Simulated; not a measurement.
# Formation energy of V_O(2) in NbPO₅

An O vacancy (V_O(2)) in NbPO₅ (P4/nmm), in a supercell of 56 atoms, by PBEsol. The number in brackets tells inequivalent sites apart, in the order of the run's input. Formation energies are given with chemical potentials of the pure elements. For O this is the O-rich limit, where the defect costs the most; other conditions shift all charge states alike. The solid line is the lowest formation energy, dotted lines continue each charge state, and the slope is the charge.

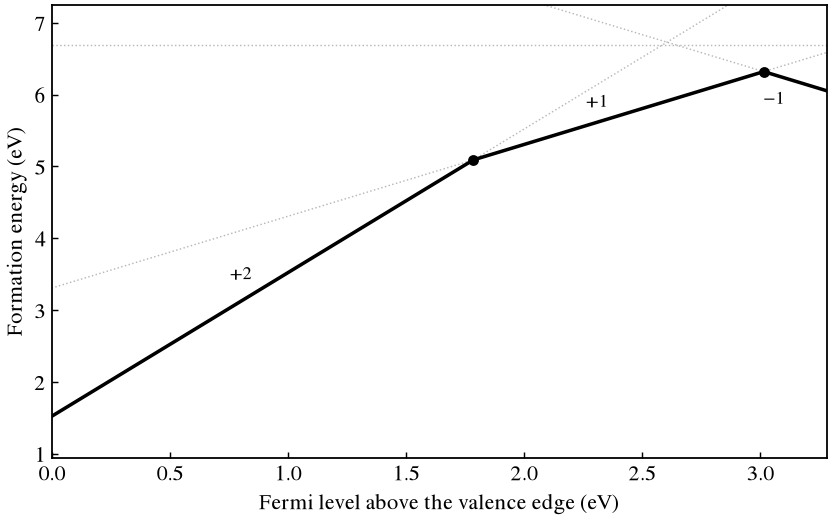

## Questions

1. Which charge state is the lowest with the Fermi level 2.6 eV above the valence edge, and what does the defect cost there?
2. Where is the level ε(+1/−1)?

## Answers

1. +1, at 5.91 eV.
2. 3.01 eV above the valence edge, which is 0.27 eV below the conduction edge.

Charge states from +2 to −1 were run. Charged states carry corrections for the periodic images and the potential's zero, of up to 0.81 eV. PBEsol gives a gap of 3.28 eV, probably less than the measured one, and it can misplace deep levels by several tenths of an eV. The host's structure is taken as given; whether NbPO₅ has it at room conditions isn't tested.

Unless a measurement is named, the values are calculated.

Measured cost of this study's runs, whether or not they are used above, all on 2 threads of Arm Neoverse V2, shared host:

| run | level | formula | atoms | charge | k-mesh | cutoff | wall time |
| --- | --- | --- | --- | --- | --- | --- | --- |
| cell relaxation | PBEsol | NbPO5 | 14 | 0 | 5×5×7 | 420 eV | 92 s |
| DFPT phonons | PBEsol | NbPO5 | 14 | 0 | 4×4×6 | 420 eV | 8.6 min |
| relaxation of atoms | PBEsol, spin-polarised | Nb8P8O39 | 55 | -1 | 1×1×1 | 420 eV | 17 min |
| relaxation of atoms | PBEsol | Nb8P8O39 | 55 | 0 | 1×1×1 | 420 eV | 2.1 min |
| relaxation of atoms | PBEsol, spin-polarised | Nb8P8O39 | 55 | +1 | 1×1×1 | 420 eV | 11 min |
| relaxation of atoms | PBEsol | Nb8P8O39 | 55 | +2 | 1×1×1 | 420 eV | 2.4 min |
| relaxation of atoms | PBEsol | NbPO5 | 28 | 0 | 1×1×2 | 420 eV | 16 s |
| SCF and fields at the nuclei, from a saved state | PBEsol, spin-polarised | Nb8P8O39 | 55 | -1 | 1×1×1 | 420 eV | 47 s |
| SCF, from a saved state | PBEsol | Nb8P8O39 | 55 | 0 | 1×1×1 | 420 eV | 16 s |
| SCF and fields at the nuclei, from a saved state | PBEsol, spin-polarised | Nb8P8O39 | 55 | +1 | 1×1×1 | 420 eV | 41 s |
| SCF, from a saved state | PBEsol | Nb8P8O39 | 55 | +2 | 1×1×1 | 420 eV | 16 s |
| SCF and bands | PBEsol | NbPO5 | 28 | 0 | 1×1×2 | 420 eV | 6.9 min |
| place-levels (post-processing) | PBEsol | Nb8P8O39 | 55 | 0 | – | – | 0.2 s |

Each time is that of one step. Some steps read the files of earlier runs, which need not all be listed here.
